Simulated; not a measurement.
# The crystal structure of As₂Se₃

As₂Se₃ (space group P2₁/c, No. 14), with a = 3.975 Å, b = 9.538 Å, c = 12.687 Å and β = 107.7°. This is the relaxed structure, by LDA.

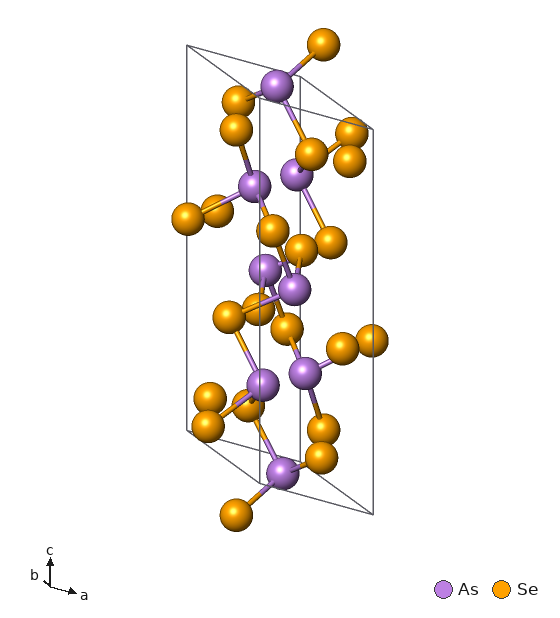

The frame is the conventional cell. Atoms beyond the cell are drawn where they complete the neighbours of those inside.

Around each As lie three Se, 2.39–2.48 Å away. Each Se is bound to two As. The bonds drawn link the atoms into layers; none run from one layer to the next.

With 4 formula units in a cell of 458.2 Å³ the density is 5.61 g/cm³.

Cost of the run (cell relaxation, LDA, As2Se3, 20 atoms, k-mesh 8×4×4, cutoff 420 eV): 10 min of wall time on 8 threads of Arm Neoverse V2, shared host.
